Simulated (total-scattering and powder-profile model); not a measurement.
# SrCoO₃ on a powder diffractometer, simulated

SrCoO₃ in the cubic space group Pm3̄m, with a = 3.829 Å. The scan is simulated, not measured: kinematic lines for Co Kα₁ and Kα₂ radiation, an instrument's peak width, crystallites of 25 nm and a microstrain of 0.02 %, a background and counting noise; each point is the mean of 15 steps.

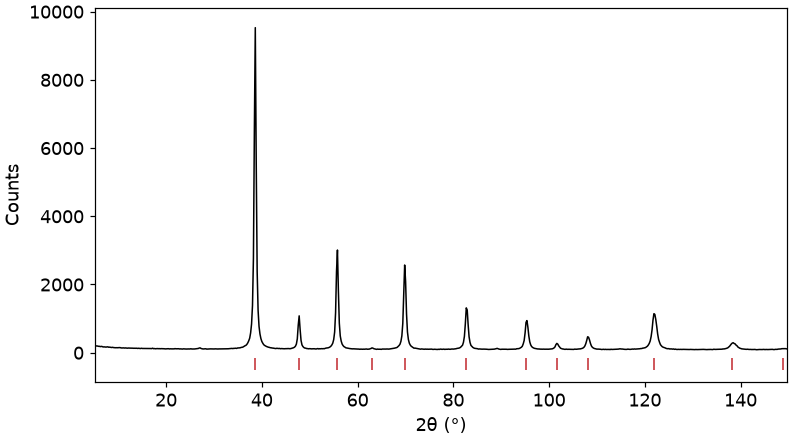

The ticks mark the lines that reach 0.4 % of the strongest; all ten that reach 3 % of the strongest form maxima of their own. The highest peak, at 38.61°, is (110) with d = 2.707 Å. Kα₂ sets a second peak of half the height beside each line, 0.65° higher for (400) at 138.3°, where a line is 1.20° wide, so that the two merge.
